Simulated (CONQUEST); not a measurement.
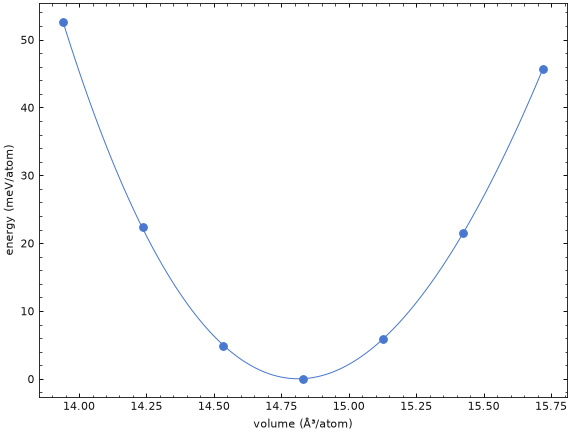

The figure shows the energy against volume for Tc, space group Fm-3m (No. 225).

Cell as given: a = 2.758 Å, b = 2.758 Å, c = 3.900 Å, α = 90.00°, β = 90.00°, γ = 90.00°; 2 atoms.

Method: DFT in numerical atomic orbitals with pseudopotentials, no spin polarisation; energies at scaled volumes of the given cell, shape and fractions fixed, counted from the fit's minimum, third-order Birch-Murnaghan fit (CONQUEST 1.3). Level: PBE.

- k mesh: 10×10×7
- occupations: Fermi–Dirac
- smearing width: 0.05 eV
- potentials: PseudoDojo NC PBE
- program settings: basis DZP, grid points 32,32,40

What equilibrium volume and bulk modulus follow from the curve?

A third-order Birch–Murnaghan fit gives V0 = 14.81 Å³/atom, B0 = 294 GPa and B′ = 4.5.

Time and hardware: the PBE equation of state behind this took 11 min on one thread of Intel Xeon at 2.8 GHz (Skylake/Cascade Lake). The host was shared, so the time is rough.
